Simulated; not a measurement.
**Run report: C$_{7}$H$_{8}$O$_{2}$, single-point calculation**

System: C$_{7}$H$_{8}$O$_{2}$, SMILES Cc1cccc(O)c1O.
Method: RHF, ccsd_t/x2c-TZVPPall.

The geometry comes from this level: PBE0-D4/def2-TZVP.

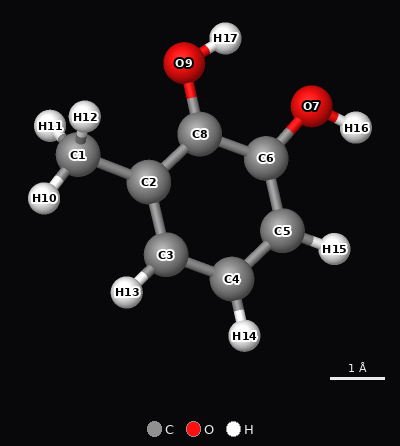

The structure (ball-and-stick view, seen at a tilt; atoms are numbered from 1 in the order of the input).

### Input
```yaml
crystal:
  periodic: [false, false, false]
  atoms:
    - {symbol: C, position_ang: [1.986437, -1.348273, -0.041251]}
    - {symbol: C, position_ang: [0.835683, -0.410137, -0.213310]}
    - {symbol: C, position_ang: [0.761105, 0.490122, -1.272253]}
    - {symbol: C, position_ang: [-0.314380, 1.350723, -1.412773]}
    - {symbol: C, position_ang: [-1.347001, 1.326199, -0.486093]}
    - {symbol: C, position_ang: [-1.286901, 0.437611, 0.570801]}
    - {symbol: O, position_ang: [-2.245660, 0.328184, 1.539503]}
    - {symbol: C, position_ang: [-0.203355, -0.427344, 0.709978]}
    - {symbol: O, position_ang: [-0.154216, -1.294943, 1.750173]}
    - {symbol: H, position_ang: [2.715862, -1.216954, -0.840937]}
    - {symbol: H, position_ang: [1.650592, -2.388653, -0.044186]}
    - {symbol: H, position_ang: [2.487593, -1.185868, 0.916706]}
    - {symbol: H, position_ang: [1.567310, 0.510115, -1.997239]}
    - {symbol: H, position_ang: [-0.353819, 2.044232, -2.243808]}
    - {symbol: H, position_ang: [-2.197150, 1.994861, -0.583055]}
    - {symbol: H, position_ang: [-2.952041, 0.955442, 1.368877]}
    - {symbol: H, position_ang: [-0.950072, -1.165327, 2.278888]}
basis:
  gaussian: {orbitals: x2c-TZVPPall, nuclear_model: gaussian, point_charges: [{charge: 1.00, position_ang: [6.859, -0.713, -0.492]}]}
hamiltonian: {xc: {name: HF}}
correlation: {method: ccsd_t, electrons: all}
```

Launch command:
```bash
dft run in.yaml --threads 2 --pin off --events-out ev --progress --plain --max-ram 22528MiB --backend cuda --devices 0, --max-vram 18GiB
```

### Output
```
Functional definition: HF
  name "HF"
  cite "Fock, Z. Phys. 61, 126 (1930) doi:10.1007/BF01340294"
  parent pbe
  exchange = exact_x
  correlation = 0
2390 factors; integrals over basis functions are off by at most 1.1e-3 eV
mean field evaluation 1: about -11417.4260 eV, gradient 5.0e1 eV
mean field evaluation 2: about -11417.9543 eV, gradient 5.0e1 eV
mean field evaluation 4: about -11424.1501 eV, gradient 6.2e0 eV
mean field evaluation 8: about -11424.2658 eV, gradient 3.3e-1 eV
mean field evaluation 16: about -11417.4264 eV, gradient 5.0e1 eV
mean field -11424.26641707 eV, -419.8340471816 hartree, gradient 2.7e-6 eV, S^2 0.000000; 0 other end points of the search recorded, 0 dependent functions left out; unrestricted orbitals would lower it
reference -11424.26641707 eV, -419.8340471816 hartree; 33, 33 occupied and 358, 358 virtual orbitals, 2390 factors
second order -48.03195290 eV of doubles, -0.00000000 eV of singles
cycle   1  -47.58057576 eV  change    4.5e-1 eV  update   1.5e-1
cycle   2  -48.67760741 eV  change    -1.1e0 eV  update   4.8e-2
cycle   3  -48.92654042 eV  change   -2.5e-1 eV  update   2.1e-2
cycle   4  -48.91532945 eV  change    1.1e-2 eV  update   6.1e-3
cycle   5  -48.91035648 eV  change    5.0e-3 eV  update   3.1e-3
cycle   6  -48.91274665 eV  change   -2.4e-3 eV  update   9.4e-4
cycle   7  -48.91274820 eV  change   -1.6e-6 eV  update   4.1e-4
cycle   8  -48.91247828 eV  change    2.7e-4 eV  update   1.6e-4
cycle   9  -48.91246710 eV  change    1.1e-5 eV  update   7.5e-5
perturbative correction -2.17767675 eV, -0.0800281446 hartree
Total energy: -11475.35656092 eV, -421.7115753379 hartree
Relativity: scalar
```

### Key numbers

- outcome: converged
- total energy: −11475.3566 eV
- mean-field energy: −11424.2664 eV
- CCSD correlation: −48.9125 eV
- (T) correction: −2.1777 eV
- T1 diagnostic: 0.010
- SCF solution under orbital rotations: stable within restricted orbitals
- hardware: 2 CPU threads, shared host
- wall time: 70 s (CPU time 71 s)
- peak memory: 1.8 GiB

Hardware: one NVIDIA H100 GPU, with 2 threads of AMD EPYC 7R13. The machine and GPU were shared, and the program was a development build.
